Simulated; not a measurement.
System: a slab cut from LuF₃ (slab content Lu₃F₉), space group P-3m1 (No. 164).

Structure:
```xyz
4
Lattice="3.9260 0.0000 0.0000 -1.9630 3.4000 0.0000 0.0000 0.0000 4.3096" Properties=species:S:1:pos:R:3 pbc="T T T"
F     0.0000    2.2667    2.6070
F     1.9630    1.1333    1.7026
F     0.0000    0.0000    0.0000
Lu    0.0000    0.0000    2.1548
```

One of the inputs:
```
crystal:
  lattice:
    - [3.9259899306, 0.0, 0.0]
    - [-1.9629949653, 3.4000070149, 0.0]
    - [0.0, 0.0, 26.2262624663]
  atoms:
    - { symbol: F, position: [0.6666666667, 0.3333333333, 0.2859728873] }
    - { symbol: Lu, position: [0.0, 0.0, 0.3032146311] }
    - { symbol: F, position: [0.3333333333, 0.6666666667, 0.320456375] }
    - { symbol: F, position: [0.0, 0.0, 0.3853771274] }
    - { symbol: F, position: [0.6666666667, 0.3333333333, 0.4502978799] }
    - { symbol: Lu, position: [0.0, 0.0, 0.4675396238] }
    - { symbol: F, position: [0.3333333333, 0.6666666667, 0.4847813676] }
    - { symbol: F, position: [0.0, 0.0, 0.5497021201] }
    - { symbol: F, position: [0.6666666667, 0.3333333333, 0.6146228726] }
    - { symbol: Lu, position: [0.0, 0.0, 0.6318646164] }
    - { symbol: F, position: [0.3333333333, 0.6666666667, 0.6491063602] }
    - { symbol: F, position: [0.0, 0.0, 0.7140271127] }
basis:
  ecutwfc: 420
kpoints:
  mp_grid: { grid: [9, 9, 1] }
hamiltonian:
  xc: pbe
scf:
  occupations: { method: gaussian, width: 0.05 }
output:
  forces: true
  eigenvalues: true
  write_density: true
  write_potential: true
  elf: true
  volumetric_format: npy
relax:
  adjacent_minimum: "off"
  f_tol: 0.02
  max_steps: 60
efield:
  axis: 3
  dipole_correction: true
  ramp_width: 0.04
```

Launched with:
```bash
dft run input.yaml --threads 2 --pin off --max-ram 5632MiB --backend cpu --events-out ev --progress --plain --runs-dir out
```

Method: spacing and rumpling of the atomic planes of a slab cut from the relaxed bulk cell along the Miller plane (conventional indices), bottom to top, after all atoms relax, plane waves with PAW datasets, Γ-centred k mesh. Level: PBE, no spin polarisation.

| setting | value |
| --- | --- |
| space group in which the indices count | 164 |
| Miller index h | 0 |
| Miller index k | 0 |
| Miller index l | 1 |
| top plane | F |
| bottom plane | F |
| planes | 12 |
| surface cell | (1, 1) |
| slab thickness as cut | 11.23 Å |
| vacuum | 15 Å |
| surface area | 13.35 Å² |
| surface a | 3.926 Å |
| surface b | 3.926 Å |
| surface angle | 120 ° |
| slab atoms | 12 |
| wave cutoff | 420 eV |
| k mesh | 9×9×1 |
| occupations | Gaussian |
| smearing width | 0.05 eV |
| boundary | dipole corrected |

What does the calculation give for the spacing change of each pair of planes? The cases: 1–2; 2–3; 3–4; 4–5; 5–6; 6–7; 7–8; 8–9; 9–10; 10–11; 11–12.

The least value, −0.236 Å, is that of 6–7, and the largest, 0.324 Å, that of 1–2.

| pair of planes | spacing change (Å) | spacing to next (Å) | content of the two planes |
| --- | --- | --- | --- |
| 1–2 | 0.324 | 0.776 | F and Lu |
| 2–3 | −0.205 | 0.247 | Lu and F |
| 3–4 | 0.019 | 1.722 | F and F |
| 4–5 | 0.076 | 1.779 | F and F |
| 5–6 | 0.273 | 0.725 | F and Lu |
| 6–7 | −0.236 | 0.216 | Lu and F |
| 7–8 | 0.054 | 1.757 | F and F |
| 8–9 | 0.081 | 1.784 | F and F |
| 9–10 | 0.270 | 0.722 | F and Lu |
| 10–11 | −0.233 | 0.219 | Lu and F |
| 11–12 | 0.045 | 1.748 | F and F |

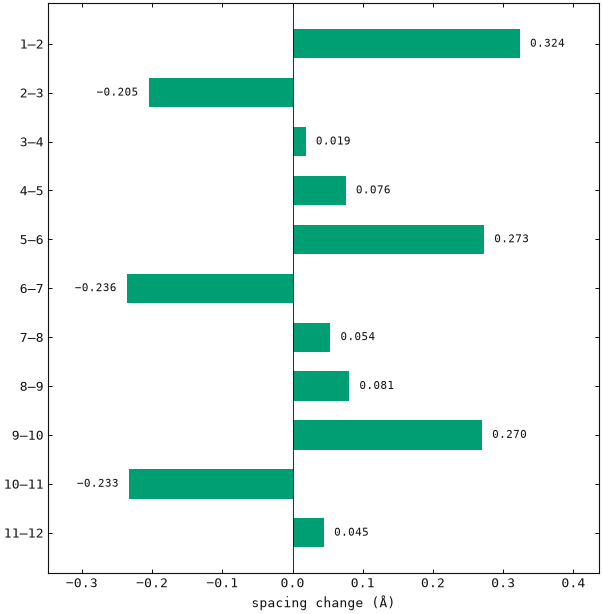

Limits of the calculation: electrons spill into the vacuum; no spin-orbit coupling, which matters for these elements; polar or open-shell cut of an insulator, not reconstructed; the slab's middle relaxes too; xc potential rough in thin density.

Wall times: PBE cell relaxation (4 atoms), 13 s; PBE single point (2 runs, 4 to 12 atoms), 7 to 50 s each; PBE relaxation (12 atoms), 5.8 min. They ran on 2 threads of Arm Neoverse V1. Each time covers all that its run computed. The hosts were shared, and the program was a development build.
